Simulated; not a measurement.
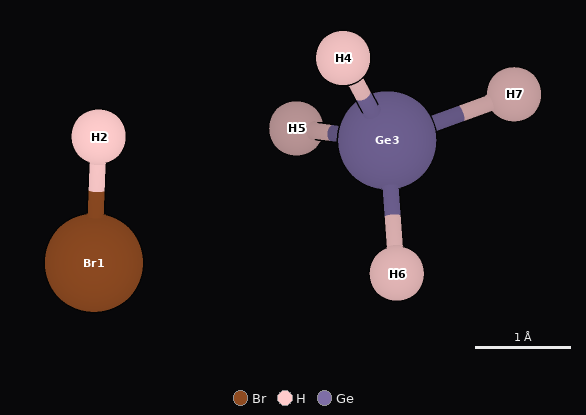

Fig. 1: The structure as given in the input (ball-and-stick view, seen at a tilt; atoms are numbered from 1 in the order of the input). Sticks mark near contacts. Bond lengths as drawn: Br–H 1.40 Å and Ge–H 1.48 to 1.49 Å.

# GeH$_{5}$Br: geometry relaxation

System: GeH$_{5}$Br.
Method: RKS PBE-D4/def2-SVP.

Figures and captions count atoms from 1; the log counts them from 0 in places.

Log:
```
Functional definition: PBE
  name "PBE"
  cite "Perdew, Burke & Ernzerhof, Phys. Rev. Lett. 77, 3865 (1996) doi:10.1103/PhysRevLett.77.3865"
  parent pbe
  parameter kappa = 0.804
  parameter beta = 0.06672455060314922
  exchange = pbe_x(kappa = kappa, mu = beta*pi^2/3)
  correlation = pbe_c(beta = beta)
986 factors; their error is unknown
mean field evaluation 1: about -126609.3652 eV, gradient 2.3e1 eV
mean field evaluation 2: about -126609.9016 eV, gradient 2.1e1 eV
mean field evaluation 4: about -126610.2940 eV, gradient 3.9e-1 eV
mean field evaluation 8: about -126610.2088 eV, gradient 1.4e-2 eV
mean field -126610.20881029 eV, -4652.8393542963 hartree, gradient 3.1e-5 eV, S^2 0.000000; 0 other end points of the search recorded, 0 dependent functions left out
the calculation of the forces begins
reference -126610.20884477 eV, -4652.8393555634 hartree; 36, 36 occupied and 53, 53 virtual orbitals, 986 factors
relax step   1: F+E_penalty+E_count = -126610.30622321 eV  Δ(F+E_penalty+E_count) = +0.000e0 eV  max|allowed force component| = 1.205e0 eV/Å  Δτ_max = 0.0000 Å  (21 SCF iters, accepted)
these checks for a lower state are left out or cut short: starts, cluster_reference, orbital_swaps, neighbouring_geometries, increment
986 factors; their error is unknown
mean field evaluation 16: about -126610.4036 eV, gradient 8.6e-2 eV
mean field -126610.40368222 eV, -4652.8465157078 hartree, gradient 9.2e-6 eV, S^2 0.000000; 0 other end points of the search recorded, 0 dependent functions left out
[... from here on the field's lines of each further geometry are left out, up to the last ...]
relax step   2: F+E_penalty+E_count = -126610.49420916 eV  Δ(F+E_penalty+E_count) = -1.880e-1 eV  max|allowed force component| = 2.766e-1 eV/Å  Δτ_max = 0.1945 Å  (25 SCF iters, accepted)
relax step   3: F+E_penalty+E_count = -126610.50721251 eV  Δ(F+E_penalty+E_count) = -1.300e-2 eV  max|allowed force component| = 5.265e-2 eV/Å  Δτ_max = 0.0752 Å  (21 SCF iters, accepted)
relax step   4: F+E_penalty+E_count = -126610.50810896 eV  Δ(F+E_penalty+E_count) = -8.964e-4 eV  max|allowed force component| = 1.388e-1 eV/Å  Δτ_max = 0.0526 Å  (22 SCF iters, accepted)
relax step   5: F+E_penalty+E_count = -126610.50966955 eV  Δ(F+E_penalty+E_count) = -1.561e-3 eV  max|allowed force component| = 5.737e-3 eV/Å  Δτ_max = 0.0520 Å  (21 SCF iters, accepted)
relax step   6: F+E_penalty+E_count = -126610.50983761 eV  Δ(F+E_penalty+E_count) = -1.681e-4 eV  max|allowed force component| = 1.629e-1 eV/Å  Δτ_max = 0.0510 Å  (21 SCF iters, accepted)
relax step   7: F+E_penalty+E_count = -126610.51052590 eV  Δ(F+E_penalty+E_count) = -6.883e-4 eV  max|allowed force component| = 7.150e-2 eV/Å  Δτ_max = 0.0458 Å  (22 SCF iters, accepted)
relax step   8: F+E_penalty+E_count = -126610.51097571 eV  Δ(F+E_penalty+E_count) = -4.498e-4 eV  max|allowed force component| = 4.248e-3 eV/Å  Δτ_max = 0.0360 Å  (21 SCF iters, accepted)
relax step   9: F+E_penalty+E_count = -126610.51094426 eV  Δ(F+E_penalty+E_count) = +3.145e-5 eV  max|allowed force component| = 1.845e-1 eV/Å  Δτ_max = 0.1165 Å  (26 SCF iters, rejected (line search))
relax step  10: F+E_penalty+E_count = -126610.51135663 eV  Δ(F+E_penalty+E_count) = -3.809e-4 eV  max|allowed force component| = 4.498e-2 eV/Å  Δτ_max = 0.0568 Å  (21 SCF iters, accepted)
relax step  11: F+E_penalty+E_count = -126610.51079584 eV  Δ(F+E_penalty+E_count) = +5.608e-4 eV  max|allowed force component| = 2.271e-1 eV/Å  Δτ_max = 0.0977 Å  (25 SCF iters, rejected (line search))
relax step  12: F+E_penalty+E_count = -126610.51173015 eV  Δ(F+E_penalty+E_count) = -3.735e-4 eV  max|allowed force component| = 4.077e-3 eV/Å  Δτ_max = 0.0456 Å  (21 SCF iters, accepted)
relax step  13: F+E_penalty+E_count = -126610.51200388 eV  Δ(F+E_penalty+E_count) = -2.737e-4 eV  max|allowed force component| = 4.395e-2 eV/Å  Δτ_max = 0.0488 Å  (22 SCF iters, accepted)
relax step  14: F+E_penalty+E_count = -126610.51195850 eV  Δ(F+E_penalty+E_count) = +4.538e-5 eV  max|allowed force component| = 1.451e-1 eV/Å  Δτ_max = 0.0732 Å  (22 SCF iters, rejected (line search))
the calculation of the forces begins
reference -126610.42566939 eV, -4652.8473237212 hartree; 36, 36 occupied and 53, 53 virtual orbitals, 986 factors
relax step  15: F+E_penalty+E_count = -126610.51233416 eV  Δ(F+E_penalty+E_count) = -3.303e-4 eV  max|allowed force component| = 9.510e-3 eV/Å  Δτ_max = 0.0366 Å  (22 SCF iters, accepted)
986 factors; their error is unknown
mean field evaluation 96: about -126610.5122 eV, gradient 6.7e-2 eV
```

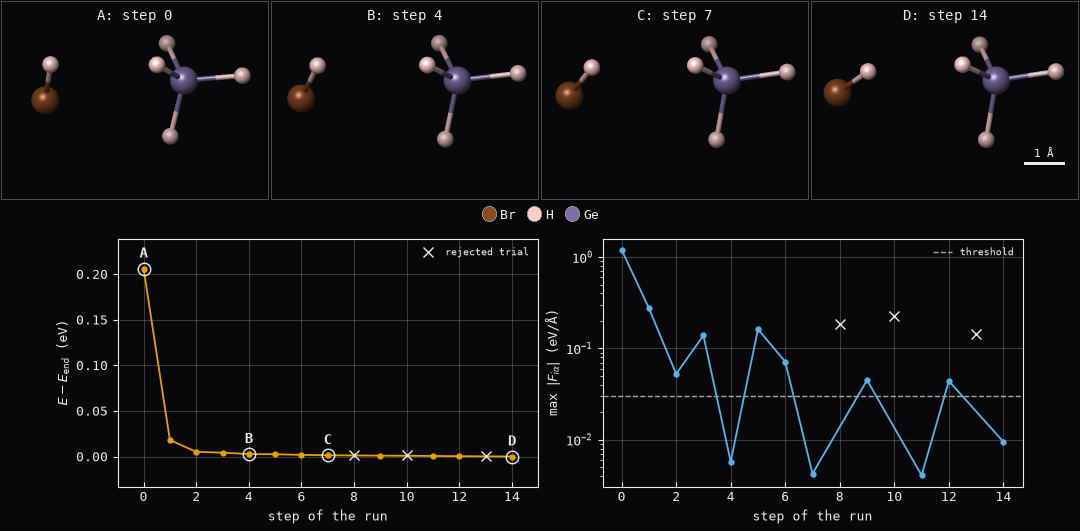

Fig. 2: Frames of the relaxation (ball-and-stick view, seen at a tilt) above the curves, on which the letters mark them (the first geometry is step 0 here and step 1 in the log).

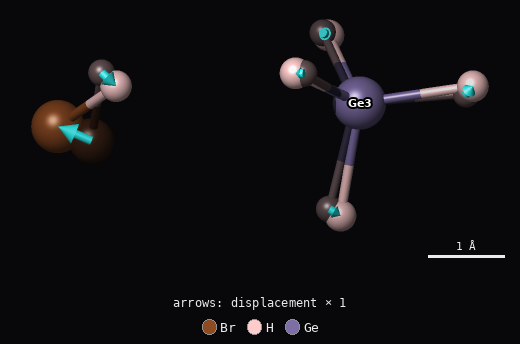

Fig. 3: Start (faint) and end (solid) with the displacements as teal arrows, at true length (ball-and-stick view, seen at a tilt). The two geometries are laid on each other by the best rigid fit. The energy falls by 0.206 eV in 14 geometry steps. Largest force component: 1.2 eV/Å at the start, 0.0095 eV/Å at the end. The line search rejected the trial steps at points 8, 10, 13 (counted from 0) and went back. Br1 moves most after the best rigid fit: 0.48 Å. By element the largest moves are Br 0.48 Å, H 0.26 Å, Ge 0.06 Å. Distances before and after: Ge3–H5 1.483 → 1.546 Å, Ge3–H4 1.491 → 1.553 Å, Br1–H2 1.397 → 1.437 Å. (Atoms are counted from 1 in the order of the input.)

```
mean field -126610.42563468 eV, -4652.8473224455 hartree, gradient 4.3e-5 eV, S^2 0.000000; 1 other end points of the search recorded, 0 dependent functions left out
the calculation of the forces begins
reference -126610.42566939 eV, -4652.8473237212 hartree; 36, 36 occupied and 53, 53 virtual orbitals, 986 factors
Total energy: -126610.51236887 eV, -4652.8505098683 hartree
Atom 0 at    -1.102632    -0.188175    -2.786086 Å, force     0.009510    -0.001447     0.000860 eV/Å
Atom 1 at     0.234903    -0.239158    -2.263625 Å, force    -0.009429     0.002725     0.000973 eV/Å
Atom 2 at     0.164637     0.085857     1.014125 Å, force     0.001418     0.000696    -0.002348 eV/Å
Atom 3 at     1.272107     0.044454    -0.073503 Å, force    -0.001120    -0.000942    -0.000994 eV/Å
Atom 4 at    -0.696154    -1.193985     0.908352 Å, force    -0.001759    -0.001221     0.000601 eV/Å
Atom 5 at    -0.713656     1.339005     0.795291 Å, force    -0.000581     0.000002    -0.000675 eV/Å
Atom 6 at     0.840893     0.151903     2.405446 Å, force     0.001961     0.000186     0.001583 eV/Å
Dipole moment:     0.156975    -0.005634     0.080706 e Å
```

Trajectory as extended XYZ (Å, eV, eV/Å), 15 frames, from step=1 to step=15:
```
7
Properties=species:S:1:pos:R:3:forces:R:3 step=1 energy=-126610.30622
Br   -1.0932    0.0267   -2.3568   -1.0219   0.3209  -0.1334
H     0.2214   -0.4406   -2.4327    0.9630  -0.3420  -0.0659
Ge    0.1589    0.0864    0.9572    0.1402  -0.0269  -0.0043
H     1.3245    0.0729    0.0270    0.8477   0.0142  -0.6892
H    -0.5798   -1.1908    0.8123   -0.6316  -1.0189  -0.0946
H    -0.7123    1.2422    0.6520   -0.7308   0.9625  -0.2177
H     0.6806    0.2031    2.3410    0.4334   0.0903   1.2051
7
Properties=species:S:1:pos:R:3:forces:R:3 step=2 energy=-126610.49421
Br   -1.1452    0.0091   -2.5434   -0.1471   0.0354  -0.0517
H     0.2082   -0.4514   -2.5337    0.1360  -0.0436   0.0014
Ge    0.1794    0.0904    1.0179    0.0459  -0.0179  -0.0337
H     1.3688    0.0845    0.0450    0.1854   0.0055  -0.1424
H    -0.5981   -1.2184    0.8592   -0.1475  -0.2334  -0.0115
H    -0.7248    1.2812    0.7047   -0.1783   0.2403  -0.0387
H     0.7119    0.2045    2.4503    0.1054   0.0137   0.2766
7
Properties=species:S:1:pos:R:3:forces:R:3 step=3 energy=-126610.50721
Br   -1.1610   -0.0017   -2.6161    0.0518  -0.0256  -0.0188
H     0.2029   -0.4542   -2.5695   -0.0526   0.0205   0.0007
Ge    0.1852    0.0927    1.0380    0.0067  -0.0056  -0.0150
H     1.3824    0.0901    0.0531    0.0043   0.0013  -0.0026
H    -0.6057   -1.2261    0.8790   -0.0106  -0.0144   0.0039
H    -0.7294    1.2979    0.7307   -0.0144   0.0265   0.0084
H     0.7257    0.2012    2.4847    0.0149  -0.0026   0.0234
7
Properties=species:S:1:pos:R:3:forces:R:3 step=4 energy=-126610.50811
Br   -1.1631   -0.0258   -2.6558   -0.1367   0.0350  -0.0248
H     0.2004   -0.4342   -2.5209    0.1388  -0.0385   0.0157
Ge    0.1860    0.0937    1.0367   -0.0009  -0.0075  -0.0131
H     1.3775    0.0912    0.0447    0.0037   0.0010  -0.0047
H    -0.6123   -1.2205    0.8739   -0.0069  -0.0089   0.0034
H    -0.7248    1.3053    0.7407   -0.0088   0.0195   0.0082
H     0.7365    0.1902    2.4808    0.0108  -0.0005   0.0153
7
Properties=species:S:1:pos:R:3:forces:R:3 step=5 energy=-126610.50967
Br   -1.1614   -0.0618   -2.6934   -0.0022  -0.0029  -0.0030
H     0.2185   -0.4121   -2.5108    0.0057   0.0015   0.0037
Ge    0.1811    0.0959    1.0415    0.0007  -0.0017  -0.0045
H     1.3556    0.0918    0.0287   -0.0037   0.0003  -0.0051
H    -0.6317   -1.2108    0.8838   -0.0021   0.0038   0.0016
H    -0.7233    1.3206    0.7744   -0.0006   0.0006   0.0039
H     0.7613    0.1762    2.4758    0.0022  -0.0018   0.0035
7
Properties=species:S:1:pos:R:3:forces:R:3 step=6 energy=-126610.50984
Br   -1.1525   -0.1044   -2.7201    0.1629  -0.0343   0.0279
H     0.2430   -0.3821   -2.4825   -0.1607   0.0347  -0.0234
Ge    0.1755    0.0981    1.0413   -0.0080   0.0045   0.0053
H     1.3245    0.0913   -0.0017   -0.0090   0.0006   0.0081
H    -0.6574   -1.1971    0.8913    0.0049   0.0060   0.0003
H    -0.7230    1.3355    0.8083    0.0116  -0.0103   0.0015
H     0.7900    0.1585    2.4635   -0.0018  -0.0012  -0.0199
7
Properties=species:S:1:pos:R:3:forces:R:3 step=7 energy=-126610.51053
Br   -1.1503   -0.1070   -2.7294    0.0715  -0.0158   0.0152
H     0.2330   -0.3745   -2.4384   -0.0685   0.0163  -0.0112
Ge    0.1757    0.0971    1.0348   -0.0022   0.0007   0.0056
H     1.3274    0.0917   -0.0043   -0.0018  -0.0014  -0.0057
H    -0.6551   -1.1988    0.8814    0.0007   0.0058   0.0002
H    -0.7203    1.3351    0.7996    0.0026  -0.0052   0.0022
H     0.7898    0.1562    2.4563   -0.0023  -0.0004  -0.0063
7
Properties=species:S:1:pos:R:3:forces:R:3 step=8 energy=-126610.51098
Br   -1.1427   -0.1266   -2.7353   -0.0016  -0.0015  -0.0012
H     0.2386   -0.3491   -2.4135    0.0035   0.0023   0.0042
Ge    0.1731    0.0959    1.0315   -0.0012  -0.0006  -0.0009
H     1.3155    0.0846   -0.0182   -0.0014  -0.0008  -0.0027
H    -0.6655   -1.1952    0.8849   -0.0010  -0.0002   0.0005
H    -0.7187    1.3377    0.8034    0.0003   0.0009   0.0003
H     0.7998    0.1526    2.4471    0.0015  -0.0001  -0.0003
7
Properties=species:S:1:pos:R:3:forces:R:3 step=9 energy=-126610.51094 accepted=F
Br   -1.1198   -0.1791   -2.7484    0.1816  -0.0141   0.0494
H     0.2573   -0.2763   -2.3245   -0.1845   0.0155  -0.0517
Ge    0.1630    0.0913    1.0175    0.0145   0.0001   0.0031
H     1.2787    0.0639   -0.0620   -0.0063  -0.0020   0.0026
H    -0.6952   -1.1892    0.8941    0.0005   0.0045   0.0006
H    -0.7152    1.3464    0.8091   -0.0011  -0.0036  -0.0010
H     0.8313    0.1428    2.4142   -0.0047  -0.0003  -0.0029
7
Properties=species:S:1:pos:R:3:forces:R:3 step=10 energy=-126610.51136
Br   -1.1312   -0.1525   -2.7423    0.0446  -0.0068   0.0087
H     0.2486   -0.3128   -2.3710   -0.0450   0.0079  -0.0082
Ge    0.1676    0.0934    1.0249    0.0085   0.0013   0.0014
H     1.2963    0.0740   -0.0399   -0.0025  -0.0022  -0.0019
H    -0.6803   -1.1928    0.8909   -0.0017   0.0033   0.0001
H    -0.7169    1.3424    0.8066   -0.0019  -0.0034   0.0002
H     0.8161    0.1481    2.4307   -0.0020  -0.0001  -0.0003
7
Properties=species:S:1:pos:R:3:forces:R:3 step=11 energy=-126610.51080 accepted=F
Br   -1.1158   -0.1922   -2.7757    0.2268  -0.0103   0.0769
H     0.2474   -0.2504   -2.2958   -0.2271   0.0119  -0.0744
Ge    0.1673    0.0894    1.0179   -0.0151  -0.0088  -0.0012
H     1.2770    0.0528   -0.0677   -0.0025   0.0020   0.0090
H    -0.6977   -1.1869    0.9015    0.0056  -0.0062   0.0007
H    -0.7130    1.3420    0.8055    0.0057   0.0101  -0.0032
H     0.8349    0.1451    2.4143    0.0066   0.0014  -0.0077
7
Properties=species:S:1:pos:R:3:forces:R:3 step=12 energy=-126610.51173
Br   -1.1231   -0.1666   -2.7610   -0.0004  -0.0013  -0.0022
H     0.2429   -0.2860   -2.3344    0.0006   0.0025   0.0041
Ge    0.1677    0.0910    1.0221    0.0000  -0.0005  -0.0002
H     1.2896    0.0638   -0.0502   -0.0008  -0.0011  -0.0010
H    -0.6857   -1.1923    0.8965   -0.0004   0.0001   0.0005
H    -0.7151    1.3410    0.8031    0.0003  -0.0001  -0.0003
H     0.8238    0.1490    2.4239    0.0007   0.0003  -0.0008
7
Properties=species:S:1:pos:R:3:forces:R:3 step=13 energy=-126610.51200
Br   -1.1141   -0.1803   -2.7756    0.0439  -0.0037   0.0134
H     0.2390   -0.2582   -2.2946   -0.0435   0.0050  -0.0111
Ge    0.1653    0.0878    1.0175    0.0087   0.0018   0.0013
H     1.2814    0.0534   -0.0610   -0.0017  -0.0027  -0.0053
H    -0.6914   -1.1942    0.9019   -0.0019   0.0043   0.0003
H    -0.7127    1.3412    0.7981   -0.0035  -0.0039  -0.0005
H     0.8326    0.1503    2.4136   -0.0021  -0.0008   0.0018
7
Properties=species:S:1:pos:R:3:forces:R:3 step=14 energy=-126610.51196 accepted=F
Br   -1.0978   -0.1978   -2.7911    0.1451  -0.0031   0.0566
H     0.2330   -0.2192   -2.2330   -0.1451   0.0043  -0.0557
Ge    0.1669    0.0845    1.0094   -0.0259  -0.0091   0.0034
H     1.2684    0.0361   -0.0845    0.0011   0.0030   0.0086
H    -0.7003   -1.1917    0.9091    0.0066  -0.0059   0.0006
H    -0.7136    1.3359    0.7893    0.0091   0.0085  -0.0020
H     0.8435    0.1520    2.4008    0.0091   0.0023  -0.0115
7
Properties=species:S:1:pos:R:3:forces:R:3 step=15 energy=-126610.51233
Br   -1.1026   -0.1882   -2.7861    0.0095  -0.0014   0.0009
H     0.2349   -0.2392   -2.2636   -0.0094   0.0027   0.0010
Ge    0.1646    0.0859    1.0141    0.0014   0.0007  -0.0023
H     1.2721    0.0445   -0.0735   -0.0011  -0.0009  -0.0010
H    -0.6962   -1.1940    0.9084   -0.0018  -0.0012   0.0006
H    -0.7137    1.3390    0.7953   -0.0006   0.0000  -0.0007
H     0.8409    0.1519    2.4054    0.0020   0.0002   0.0016
```

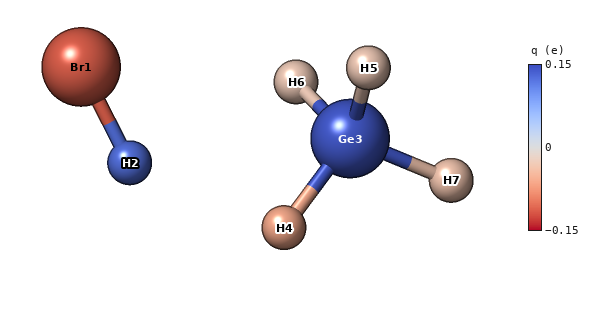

Fig. 4: Mulliken charges, as the colour of each atom (ball-and-stick view, seen at a tilt; atoms are numbered from 1 in the order of the input; Mulliken charges depend strongly on the basis). By element: Br −0.11, H −0.06 to +0.12 and Ge +0.14 e.

The run was set up as follows.

Input file:
```yaml
crystal:
  periodic: [false, false, false]
  atoms:
    - {symbol: Br, position_ang: [-1.093200, 0.026700, -2.356800]}
    - {symbol: H, position_ang: [0.221400, -0.440600, -2.432700]}
    - {symbol: Ge, position_ang: [0.158900, 0.086400, 0.957200]}
    - {symbol: H, position_ang: [1.324500, 0.072900, 0.027000]}
    - {symbol: H, position_ang: [-0.579800, -1.190800, 0.812300]}
    - {symbol: H, position_ang: [-0.712300, 1.242200, 0.652000]}
    - {symbol: H, position_ang: [0.680600, 0.203100, 2.341000]}
basis:
  gaussian: {orbitals: def2-SVP}
hamiltonian: {xc: pbe, dispersion: d4}
relax: {f_tol: 0.03, max_steps: 250}
```

Run as:
```bash
dft run in.yaml --threads 4 --pin off --events-out ev --progress --plain --max-ram 9574MiB
```

Key numbers:

```json
{"quantity": "outcome", "value": "converged"}
{"quantity": "total energy", "value": "−126610.5124 eV"}
{"quantity": "mean-field energy", "value": "−126610.4257 eV"}
{"quantity": "dispersion energy", "value": "−0.0867 eV"}
{"quantity": "SCF solution under orbital rotations", "value": "stable"}
{"quantity": "largest force (length of the vector) at the end", "value": "0.010 eV/Å"}
{"quantity": "dipole moment", "value": "0.85 D"}
{"quantity": "hardware", "value": "4 threads of Intel Xeon, 31 GiB of memory available, shared host"}
{"quantity": "wall time", "value": "4.9 s (CPU time 17 s)"}
{"quantity": "peak memory", "value": "0.15 GiB"}
```
